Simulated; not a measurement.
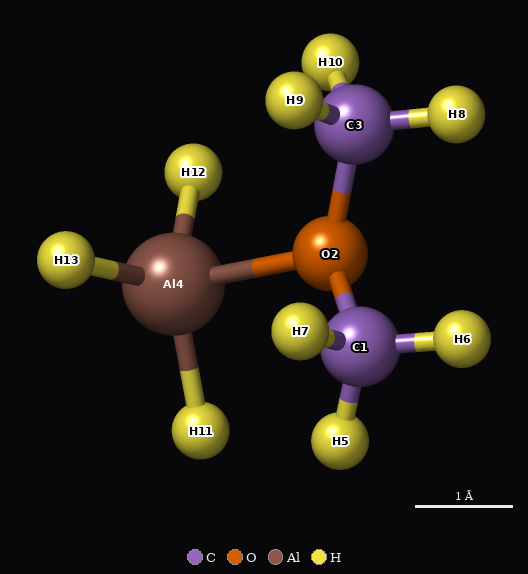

The starting structure (ball-and-stick view, seen at a tilt; atoms are numbered from 1 in the order of the input). Sticks mark near contacts. Bond lengths as drawn: Al–H 1.60 to 1.61 Å, Al–O 1.98 Å, C–H 1.09 Å and C–O 1.43 Å.

## Molecular dynamics, with input and output: C2H9AlO

System: C2H9AlO.
Method: RKS revPBE-d3bjatm/6-31G*.

The geometry comes from this level: PBE0-D4/def2-TZVP. Figures and captions count atoms from 1; the log counts them from 0 in places.

### Input file
```yaml
crystal:
  periodic: [false, false, false]
  atoms:
    - {symbol: C, position_ang: [-0.125941, 1.186763, -0.841939]}
    - {symbol: O, position_ang: [-0.308920, 0.164441, 0.133788]}
    - {symbol: C, position_ang: [0.392101, 0.416095, 1.348653]}
    - {symbol: Al, position_ang: [-0.343923, -1.706272, -0.517285]}
    - {symbol: H, position_ang: [-0.717007, 0.903489, -1.710558]}
    - {symbol: H, position_ang: [-0.480855, 2.137305, -0.437700]}
    - {symbol: H, position_ang: [0.930150, 1.262688, -1.115715]}
    - {symbol: H, position_ang: [0.042879, 1.358290, 1.776703]}
    - {symbol: H, position_ang: [1.468550, 0.461787, 1.160934]}
    - {symbol: H, position_ang: [0.165359, -0.409166, 2.020662]}
    - {symbol: H, position_ang: [-1.404337, -1.526648, -1.700779]}
    - {symbol: H, position_ang: [-0.793801, -2.422266, 0.840057]}
    - {symbol: H, position_ang: [1.196143, -1.861306, -0.942220]}
basis:
  gaussian: {orbitals: "6-31G*"}
hamiltonian: {xc: {name: revPBE}, dispersion: d3bjatm}
md: {timestep: 1 fs, n_steps: 30, ensemble: nve, temperature: 700, initial_velocities: maxwell_boltzmann, seed: 789}
```

Hardware: 4 threads of Arm Neoverse V2, 23 GiB of memory available, shared host.

Launch command:
```bash
dft run in.yaml --threads 4 --pin off --events-out ev --progress --plain --max-ram 10444MiB
```

### The program's output
```
Functional definition: revPBE
  name "revPBE"
  cite "Zhang & Yang, Phys. Rev. Lett. 80, 890 (1998) doi:10.1103/PhysRevLett.80.890"
  cite "Perdew, Burke & Ernzerhof, Phys. Rev. Lett. 77, 3865 (1996) doi:10.1103/PhysRevLett.77.3865"
  parameter kappa = 1.245
  parameter beta = 0.06672455060314922
  exchange = pbe_x(kappa = kappa, mu = beta*pi^2/3)
  correlation = pbe_c(beta = beta)
1085 factors; their error is unknown
mean field evaluation 1: about -10856.0630 eV, gradient 4.3e1 eV
mean field evaluation 2: about -10853.0980 eV, gradient 5.8e1 eV
mean field evaluation 4: about -10860.6783 eV, gradient 4.3e0 eV
mean field evaluation 8: about -10860.6528 eV, gradient 3.1e-2 eV
mean field -10860.65283958 eV, -399.1216302396 hartree, gradient 4.0e-5 eV, S^2 0.000000; 0 other end points of the search recorded, 0 dependent functions left out
the calculation of the forces begins
reference -10860.65289372 eV, -399.1216322291 hartree; 21, 21 occupied and 61, 61 virtual orbitals, 1085 factors
md step     0: t =     0.00 fs  T =   700.0 K  F+E_penalty+E_count = -10861.24962001 eV  E_kin = 0.995302 eV  conserved = -10860.25431802 eV  (25 SCF iters)
these checks for a lower state are left out or cut short: starts, cluster_reference, orbital_swaps, neighbouring_geometries, increment
1085 factors; their error is unknown
mean field evaluation 16: about -10860.6113 eV, gradient 2.7e0 eV
mean field -10860.58235717 eV, -399.1190400589 hartree, gradient 2.5e-5 eV, S^2 0.000000; 0 other end points of the search recorded, 0 dependent functions left out
the calculation of the forces begins
reference -10860.58241146 eV, -399.1190420542 hartree; 21, 21 occupied and 61, 61 virtual orbitals, 1085 factors
md step     1: t =     1.00 fs  T =   652.6 K  F+E_penalty+E_count = -10861.17841737 eV  E_kin = 0.927859 eV  conserved = -10860.25055812 eV  (28 SCF iters, 3 dispersion substeps)
[... from here on the SCF iterations and repeated set-up lines of each step are left out, up to the last step ...]
md step     2: t =     2.00 fs  T =   550.6 K  F+E_penalty+E_count = -10861.02790793 eV  E_kin = 0.782927 eV  conserved = -10860.24498110 eV  (28 SCF iters, 3 dispersion substeps)
md step     3: t =     3.00 fs  T =   449.5 K  F+E_penalty+E_count = -10860.88153230 eV  E_kin = 0.639077 eV  conserved = -10860.24245564 eV  (28 SCF iters, 3 dispersion substeps)
md step     4: t =     4.00 fs  T =   378.0 K  F+E_penalty+E_count = -10860.78012573 eV  E_kin = 0.537401 eV  conserved = -10860.24272447 eV  (28 SCF iters, 3 dispersion substeps)
md step     5: t =     5.00 fs  T =   336.2 K  F+E_penalty+E_count = -10860.72144660 eV  E_kin = 0.478076 eV  conserved = -10860.24337020 eV  (28 SCF iters, 3 dispersion substeps)
md step     6: t =     6.00 fs  T =   317.5 K  F+E_penalty+E_count = -10860.69486700 eV  E_kin = 0.451400 eV  conserved = -10860.24346673 eV  (28 SCF iters, 3 dispersion substeps)
md step     7: t =     7.00 fs  T =   319.5 K  F+E_penalty+E_count = -10860.69749482 eV  E_kin = 0.454295 eV  conserved = -10860.24319967 eV  (28 SCF iters, 3 dispersion substeps)
md step     8: t =     8.00 fs  T =   343.2 K  F+E_penalty+E_count = -10860.73137416 eV  E_kin = 0.487966 eV  conserved = -10860.24340807 eV  (28 SCF iters, 3 dispersion substeps)
md step     9: t =     9.00 fs  T =   382.9 K  F+E_penalty+E_count = -10860.78973143 eV  E_kin = 0.544385 eV  conserved = -10860.24534641 eV  (28 SCF iters, 3 dispersion substeps)
md step    10: t =    10.00 fs  T =   416.7 K  F+E_penalty+E_count = -10860.84069734 eV  E_kin = 0.592448 eV  conserved = -10860.24824884 eV  (29 SCF iters, 3 dispersion substeps)
md step    11: t =    11.00 fs  T =   417.7 K  F+E_penalty+E_count = -10860.84227709 eV  E_kin = 0.593858 eV  conserved = -10860.24841916 eV  (29 SCF iters, 3 dispersion substeps)
md step    12: t =    12.00 fs  T =   386.1 K  F+E_penalty+E_count = -10860.79386346 eV  E_kin = 0.548955 eV  conserved = -10860.24490877 eV  (29 SCF iters, 3 dispersion substeps)
md step    13: t =    13.00 fs  T =   354.3 K  F+E_penalty+E_count = -10860.74612892 eV  E_kin = 0.503717 eV  conserved = -10860.24241158 eV  (29 SCF iters, 3 dispersion substeps)
md step    14: t =    14.00 fs  T =   346.4 K  F+E_penalty+E_count = -10860.73603728 eV  E_kin = 0.492579 eV  conserved = -10860.24345876 eV  (28 SCF iters, 3 dispersion substeps)
md step    15: t =    15.00 fs  T =   355.9 K  F+E_penalty+E_count = -10860.75088686 eV  E_kin = 0.506038 eV  conserved = -10860.24484921 eV  (28 SCF iters, 3 dispersion substeps)
md step    16: t =    16.00 fs  T =   369.2 K  F+E_penalty+E_count = -10860.76963372 eV  E_kin = 0.524979 eV  conserved = -10860.24465493 eV  (28 SCF iters, 3 dispersion substeps)
md step    17: t =    17.00 fs  T =   385.9 K  F+E_penalty+E_count = -10860.79292711 eV  E_kin = 0.548744 eV  conserved = -10860.24418291 eV  (26 SCF iters, 3 dispersion substeps)
md step    18: t =    18.00 fs  T =   410.5 K  F+E_penalty+E_count = -10860.82813431 eV  E_kin = 0.583635 eV  conserved = -10860.24449935 eV  (28 SCF iters, 3 dispersion substeps)
md step    19: t =    19.00 fs  T =   440.7 K  F+E_penalty+E_count = -10860.87235099 eV  E_kin = 0.626629 eV  conserved = -10860.24572216 eV  (28 SCF iters, 3 dispersion substeps)
md step    20: t =    20.00 fs  T =   464.4 K  F+E_penalty+E_count = -10860.90808067 eV  E_kin = 0.660375 eV  conserved = -10860.24770519 eV  (28 SCF iters, 3 dispersion substeps)
md step    21: t =    21.00 fs  T =   463.3 K  F+E_penalty+E_count = -10860.90729351 eV  E_kin = 0.658687 eV  conserved = -10860.24860659 eV  (28 SCF iters, 3 dispersion substeps)
md step    22: t =    22.00 fs  T =   431.5 K  F+E_penalty+E_count = -10860.85975887 eV  E_kin = 0.613539 eV  conserved = -10860.24621941 eV  (28 SCF iters, 3 dispersion substeps)
md step    23: t =    23.00 fs  T =   392.9 K  F+E_penalty+E_count = -10860.80161974 eV  E_kin = 0.558693 eV  conserved = -10860.24292675 eV  (28 SCF iters, 3 dispersion substeps)
md step    24: t =    24.00 fs  T =   377.4 K  F+E_penalty+E_count = -10860.77997601 eV  E_kin = 0.536548 eV  conserved = -10860.24342813 eV  (28 SCF iters, 3 dispersion substeps)
md step    25: t =    25.00 fs  T =   380.9 K  F+E_penalty+E_count = -10860.78829101 eV  E_kin = 0.541639 eV  conserved = -10860.24665188 eV  (28 SCF iters, 3 dispersion substeps)
md step    26: t =    26.00 fs  T =   374.2 K  F+E_penalty+E_count = -10860.77975656 eV  E_kin = 0.532042 eV  conserved = -10860.24771487 eV  (28 SCF iters, 3 dispersion substeps)
md step    27: t =    27.00 fs  T =   344.3 K  F+E_penalty+E_count = -10860.73524273 eV  E_kin = 0.489561 eV  conserved = -10860.24568222 eV  (28 SCF iters, 3 dispersion substeps)
md step    28: t =    28.00 fs  T =   308.5 K  F+E_penalty+E_count = -10860.68168143 eV  E_kin = 0.438696 eV  conserved = -10860.24298519 eV  (28 SCF iters, 3 dispersion substeps)
md step    29: t =    29.00 fs  T =   293.7 K  F+E_penalty+E_count = -10860.65926498 eV  E_kin = 0.417659 eV  conserved = -10860.24160577 eV  (28 SCF iters, 3 dispersion substeps)
these checks for a lower state are left out or cut short: starts, cluster_reference, orbital_swaps, neighbouring_geometries, increment
1085 factors; their error is unknown
mean field -10860.11661642 eV, -399.1019244019 hartree, gradient 2.1e-5 eV, S^2 0.000000; 0 other end points of the search recorded, 0 dependent functions left out
the calculation of the forces begins
reference -10860.11667079 eV, -399.1019264000 hartree; 21, 21 occupied and 61, 61 virtual orbitals, 1085 factors
1085 factors; their error is unknown
mean field evaluation 256: about -10860.1166 eV, gradient 2.1e-3 eV
mean field -10860.11661642 eV, -399.1019244019 hartree, gradient 2.2e-5 eV, S^2 0.000000; 1 other end points of the search recorded, 0 dependent functions left out
the calculation of the forces begins
reference -10860.11667079 eV, -399.1019264000 hartree; 21, 21 occupied and 61, 61 virtual orbitals, 1085 factors
md step    30: t =    30.00 fs  T =   314.2 K  F+E_penalty+E_count = -10860.68925257 eV  E_kin = 0.446767 eV  conserved = -10860.24248580 eV  (27 SCF iters, 3 dispersion substeps)
```

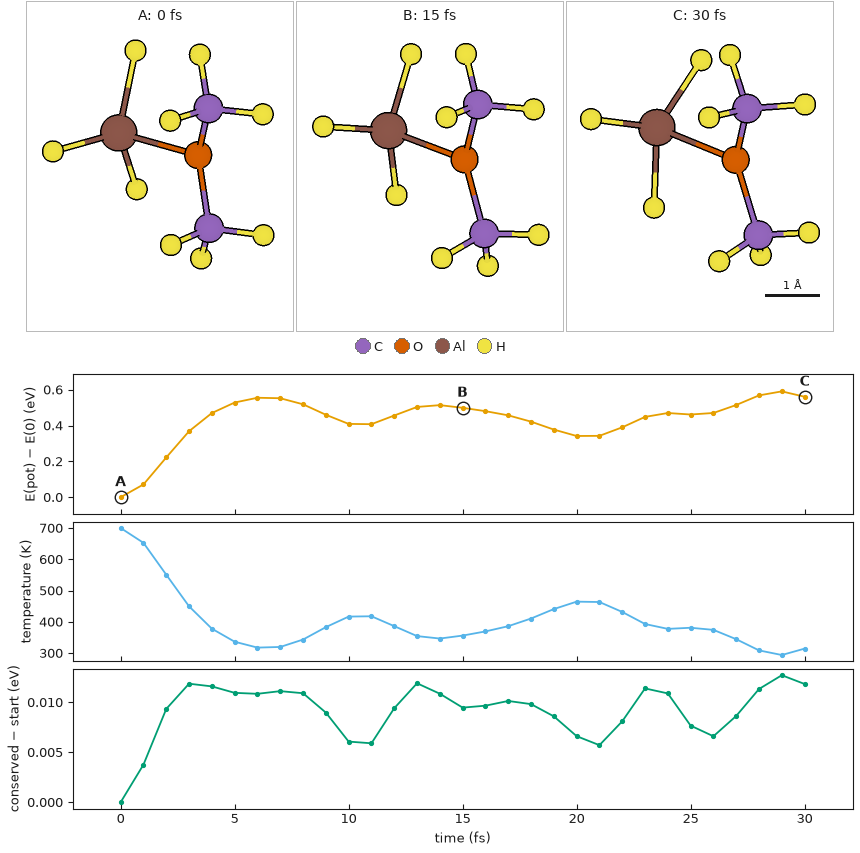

Frames of the molecular dynamics (ball-and-stick, seen at a tilt) above the curves, on which the letters mark them. The trajectory kept here has 31 frames over 30 fs. The temperature starts at 700 K, ranges from 294 to 700 K and averages 382 K over the second half. The potential energy ends 0.560 eV above its first value. The conserved quantity stays within 0.013 eV. After an unweighted best fit of the last frame on the first, the root-mean-square displacement is 0.34 Å, and H13 has moved furthest (0.58 Å).

```
Total energy: -10860.68930694 eV, -399.1229703904 hartree
Atom 0 at    -0.213328     1.391069    -0.865108 Å, force    -0.671545    -0.933674     1.799490 eV/Å
Atom 1 at    -0.191582     0.224257     0.079994 Å, force    -1.310340    -0.460346    -2.763743 eV/Å
Atom 2 at     0.386736     0.358100     1.312868 Å, force     1.560995    -0.906005     2.081855 eV/Å
Atom 3 at    -0.350922    -1.806822    -0.464473 Å, force    -0.328543     0.880672    -1.587123 eV/Å
Atom 4 at    -1.042112     1.073076    -1.526565 Å, force     0.278598     0.746146    -0.016346 eV/Å
Atom 5 at    -0.345953     2.316865    -0.241948 Å, force    -0.441591    -0.535816    -0.519629 eV/Å
Atom 6 at     0.736835     1.470854    -1.360966 Å, force     0.798881    -0.130487    -0.615105 eV/Å
Atom 7 at    -0.161729     1.140042     1.868479 Å, force     0.709022     0.355540     0.215727 eV/Å
Atom 8 at     1.517585     0.419457     1.192503 Å, force    -0.869369     0.648423     0.563920 eV/Å
Atom 9 at     0.217649    -0.615045     1.889630 Å, force    -0.001590     0.879263    -0.643312 eV/Å
Atom 10 at    -1.005518    -1.543105    -2.092393 Å, force     0.372645    -0.234322     1.250069 eV/Å
Atom 11 at    -1.294805    -2.169050     0.769340 Å, force    -0.120298    -0.214426     0.113671 eV/Å
Atom 12 at     1.215266    -2.190244    -0.464042 Å, force     0.023135    -0.094968     0.120527 eV/Å
Dipole moment:     0.164799     0.929771     0.293564 e Å
```

### Trajectory as extended XYZ (Å, eV, eV/Å), 8 of the 31 frames kept, from step=0 to step=30
```
13
Properties=species:S:1:pos:R:3:forces:R:3 step=0 time_fs=0.0 energy=-10861.24962 temperature=700.0
C    -0.1259    1.1868   -0.8419    0.0892   0.2858  -0.2935
O    -0.3089    0.1644    0.1338   -0.5640  -0.2722   0.0380
C     0.3921    0.4161    1.3487    0.2388   0.0634   0.3385
Al   -0.3439   -1.7063   -0.5173    0.0114  -0.3181  -0.1146
H    -0.7170    0.9035   -1.7106   -0.1989  -0.1048  -0.2726
H    -0.4809    2.1373   -0.4377   -0.1221   0.3423   0.1363
H     0.9302    1.2627   -1.1157    0.3667   0.0488  -0.1154
H     0.0429    1.3583    1.7767   -0.1168   0.3344   0.1583
H     1.4686    0.4618    1.1609    0.3851   0.0214  -0.0378
H     0.1654   -0.4092    2.0207   -0.0854  -0.2735   0.2068
H    -1.4043   -1.5266   -1.7008   -0.1569   0.0193  -0.1777
H    -0.7938   -2.4223    0.8401   -0.0669  -0.1133   0.1982
H     1.1961   -1.8613   -0.9422    0.2199  -0.0334  -0.0645
13
Properties=species:S:1:pos:R:3:forces:R:3 step=4 time_fs=4.0 energy=-10860.78013 temperature=378.0
C    -0.1490    1.1950   -0.8440    1.5054   1.6483  -0.6882
O    -0.3070    0.1735    0.0735    0.5064  -1.4135   2.7206
C     0.4260    0.4244    1.3930   -1.7138  -0.6098  -1.2162
Al   -0.3502   -1.7067   -0.5150    1.6712  -1.1369   1.9189
H    -0.7840    0.9221   -1.6976    0.0483   0.4226  -0.1351
H    -0.4218    2.1226   -0.3088   -0.4308   0.2654  -0.5606
H     0.9493    1.3411   -1.1352   -0.9885  -0.3813  -0.0663
H    -0.0826    1.3181    1.8173    0.8895  -0.0296  -0.1278
H     1.4966    0.3697    1.1962    0.3340   0.7462   0.0039
H     0.1637   -0.4447    1.9917   -0.1927  -0.3222   0.2518
H    -1.3161   -1.5946   -1.6347   -1.2962   0.2201  -1.6261
H    -0.8672   -2.5015    0.8852    0.1982   0.4426  -0.5182
H     1.2799   -1.9576   -0.8297   -0.5311   0.1481   0.0433
13
Properties=species:S:1:pos:R:3:forces:R:3 step=9 time_fs=9.0 energy=-10860.78973 temperature=382.9
C    -0.1597    1.2338   -0.8567   -1.0226   1.4243   0.0769
O    -0.2980    0.1673    0.0337    0.9506  -0.8003   3.0289
C     0.4424    0.4188    1.4273   -0.9932  -2.1232  -1.7194
Al   -0.3478   -1.7159   -0.5006   -0.0465  -0.9757  -0.2639
H    -0.8503    1.0288   -1.6970    0.1666   0.2548   0.1390
H    -0.4315    2.1459   -0.2712   -0.2113  -0.0364  -0.6595
H     0.8493    1.3718   -1.1913    1.1195  -0.0965  -0.5401
H    -0.0729    1.2824    1.8498    0.4159   0.4456   0.0357
H     1.5503    0.4037    1.2488   -0.8048   0.5239   0.1034
H     0.1421   -0.5108    1.9838    0.2799   0.6584  -0.2774
H    -1.4045   -1.6403   -1.8089    0.5367   0.0947   0.4728
H    -0.9217   -2.5116    0.8429    0.0738   0.4130  -0.2785
H     1.2793   -2.0461   -0.6853   -0.4647   0.2172  -0.1180
13
Properties=species:S:1:pos:R:3:forces:R:3 step=13 time_fs=13.0 energy=-10860.74613 temperature=354.3
C    -0.1743    1.2848   -0.8686    1.1378  -0.5057  -0.3543
O    -0.2809    0.1537    0.0340    0.8682   0.9771   1.9267
C     0.4388    0.3893    1.4305   -1.6219   0.9338  -2.3066
Al   -0.3449   -1.7294   -0.4892   -0.8631  -0.3209  -1.6038
H    -0.8805    1.1563   -1.6815   -0.3223  -0.5126  -0.3612
H    -0.4784    2.1725   -0.3420    0.0414   0.8028   0.5460
H     0.8688    1.3701   -1.2998   -0.7132   0.0051   0.4610
H     0.0171    1.3058    1.8726   -0.2614  -0.1207  -0.1125
H     1.4950    0.5218    1.3022    0.9460  -0.1966  -0.4247
H     0.1575   -0.4892    1.9507   -0.1886  -1.0988   0.8438
H    -1.4221   -1.6579   -1.9121    0.9581   0.0836   1.0458
H    -0.9544   -2.4523    0.7643   -0.3803  -0.0894   0.6122
H     1.2047   -2.0822   -0.5878    0.3993   0.0422  -0.2724
13
Properties=species:S:1:pos:R:3:forces:R:3 step=17 time_fs=17.0 energy=-10860.79293 temperature=385.9
C    -0.1801    1.3327   -0.8836   -0.8052  -0.2695   0.2768
O    -0.2557    0.1488    0.0529    0.4448   1.9393   0.7885
C     0.4180    0.3661    1.4071    0.2609   0.4277  -0.6996
Al   -0.3465   -1.7450   -0.4861   -0.6951  -0.1928  -1.0047
H    -0.9397    1.2151   -1.6971    0.3689  -0.6080   0.5342
H    -0.5095    2.2781   -0.3595    0.7249  -0.7891   0.0009
H     0.8196    1.3710   -1.3543   -0.0393   0.1939   0.3752
H     0.0682    1.3142    1.8793   -0.7314  -0.5543  -0.2149
H     1.5217    0.6051    1.3013   -0.7022  -1.0124  -0.2945
H     0.1655   -0.5636    2.0007    0.3950   0.9398  -0.5529
H    -1.3025   -1.6625   -1.8675    0.4861   0.0997   0.4626
H    -1.0390   -2.3999    0.7668   -0.3444  -0.1082   0.5587
H     1.1835   -2.1112   -0.5294    0.6370  -0.0661  -0.2304
13
Properties=species:S:1:pos:R:3:forces:R:3 step=21 time_fs=21.0 energy=-10860.90729 temperature=463.3
C    -0.1941    1.3749   -0.8942   -0.5382  -1.6361   1.2392
O    -0.2266    0.1615    0.0791   -0.4612   1.4329  -0.8670
C     0.3987    0.3498    1.3731    0.6695   0.8558  -0.2604
Al   -0.3513   -1.7620   -0.4877    0.7915  -0.5283   1.8034
H    -0.9607    1.1847   -1.6520   -0.1288  -0.3495   0.0636
H    -0.4478    2.2983   -0.3622    0.1353  -0.0311   0.3726
H     0.7754    1.3981   -1.3617    0.8197   0.1211  -0.1621
H     0.0148    1.2535    1.8599   -0.5621   0.0900   0.1270
H     1.4789    0.5528    1.2555    0.1144  -0.4320  -0.1004
H     0.2177   -0.5406    1.9927   -0.0828  -0.0218  -0.2464
H    -1.1214   -1.6505   -1.7729   -0.8176   0.2118  -1.5123
H    -1.1687   -2.3596    0.8433    0.2588   0.2250  -0.3877
H     1.2450   -2.1469   -0.5049   -0.1985   0.0621  -0.0695
13
Properties=species:S:1:pos:R:3:forces:R:3 step=26 time_fs=26.0 energy=-10860.77976 temperature=374.2
C    -0.2137    1.3980   -0.8879    1.3665  -1.6749   1.2023
O    -0.1980    0.1950    0.0972   -1.6874   0.1051  -3.2321
C     0.3847    0.3478    1.3284    1.0074   0.7965   1.7435
Al   -0.3524   -1.7868   -0.4774    0.2448   0.0090   0.5719
H    -1.0097    1.0862   -1.5820    0.1256   0.4864   0.0649
H    -0.3517    2.3205   -0.2910   -0.4503  -0.2787  -0.1789
H     0.8075    1.4510   -1.3739   -0.8637  -0.1711   0.2314
H    -0.1365    1.1813    1.8543    0.7320   0.0460   0.0793
H     1.4752    0.4230    1.1847    0.2083   0.6962   0.4536
H     0.2548   -0.5497    1.9513   -0.4210  -0.2669  -0.2650
H    -1.0334   -1.5946   -1.9204   -0.1162   0.0172  -0.0799
H    -1.2768   -2.2668    0.8589    0.4464   0.1423  -0.6602
H     1.2783   -2.1787   -0.4877   -0.5926   0.0930   0.0692
13
Properties=species:S:1:pos:R:3:forces:R:3 step=30 time_fs=30.0 energy=-10860.68925 temperature=314.2
C    -0.2133    1.3911   -0.8651   -0.6715  -0.9337   1.7995
O    -0.1916    0.2243    0.0800   -1.3103  -0.4603  -2.7637
C     0.3867    0.3581    1.3129    1.5610  -0.9060   2.0819
Al   -0.3509   -1.8068   -0.4645   -0.3285   0.8807  -1.5871
H    -1.0421    1.0731   -1.5266    0.2786   0.7461  -0.0163
H    -0.3460    2.3169   -0.2419   -0.4416  -0.5358  -0.5196
H     0.7368    1.4709   -1.3610    0.7989  -0.1305  -0.6151
H    -0.1617    1.1400    1.8685    0.7090   0.3555   0.2157
H     1.5176    0.4195    1.1925   -0.8694   0.6484   0.5639
H     0.2176   -0.6150    1.8896   -0.0016   0.8793  -0.6433
H    -1.0055   -1.5431   -2.0924    0.3726  -0.2343   1.2501
H    -1.2948   -2.1690    0.7693   -0.1203  -0.2144   0.1137
H     1.2153   -2.1902   -0.4640    0.0231  -0.0950   0.1205
```

### Results in brief

| quantity | value |
| --- | --- |
| outcome | finished |
| mean temperature over the second half | 382 K |
| trajectory | 30 steps, 30 fs |
| ensemble | nve |
| temperature in the input | 700 K |
| time step | 1 fs |
| potential energy (last step) | −10860.6893 eV |
| mean-field energy (last step) | −10860.1167 eV |
| dispersion energy (last step) | −0.5726 eV |
| SCF solution under orbital rotations (last step) | stable |
| largest force (length of the vector) (last step) | 3.093 eV/Å |
| dipole moment (last step) | 4.75 D |
| wall time | 27 s (CPU time 97 s) |
| peak memory | 0.45 GiB |

### Notes

So short a trajectory is not equilibrated.
